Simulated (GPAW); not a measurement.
# X-ray absorption near the Mo L₃ edge of MoSi₂

MoSi₂ in the tetragonal space group I4/mmm, a = 3.200 Å and c = 7.861 Å. Nearest to the absorbing atom are ten Si at 2.62 Å and four Mo at 3.20 Å. GPAW gave the spectrum, with PBE and dipole transitions into the empty bands. One of the 15 atoms of the repeated cell carries a core hole, and the excited electron sits in the lowest empty state. The lines are broadened by a Gaussian of 1.78 eV full width that widens to 3.5 eV at 25 eV.

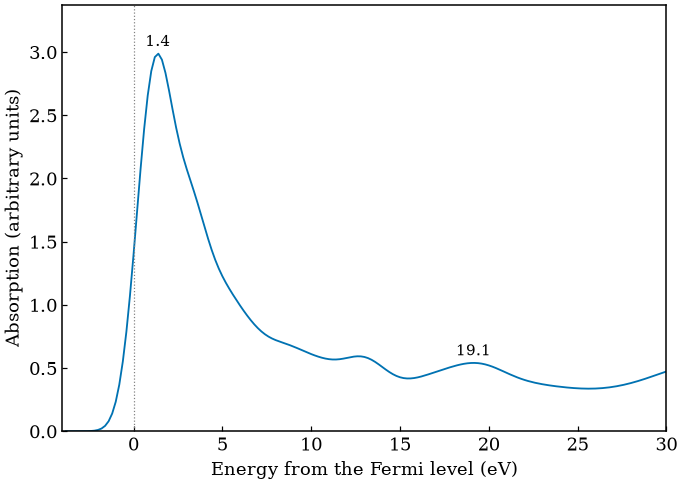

From a 2p level the dipole rule allows empty d and s states of the Mo atom; the d states dominate as a rule. The strongest maximum lies 1.4 eV above the Fermi level, with another at 19.1 eV (18 % of its height). It climbs through half its greatest height at 0.1 eV. Only the L₃ part is shown: the L₂ edge isn't added. The holes repeat every 6.4 Å, close enough that they may still act on each other.

Unless a measurement is named, the values are calculated.

Wall times of the underlying runs (GPAW, PBE, Si2Mo, cutoff 430 eV), all on 4 MPI ranks of Intel Xeon 6975P-C (Granite Rapids), shared host:

| run | atoms | k-mesh | spectrum's k-mesh | empty bands | core hole | wall time |
| --- | --- | --- | --- | --- | --- | --- |
| SCF | 3 | 11×11×11 | – | – | – | 12 s |
| core-level spectrum | 15 | 5×5×5 | 5×5×5 | 147 | XCH | 85 s |
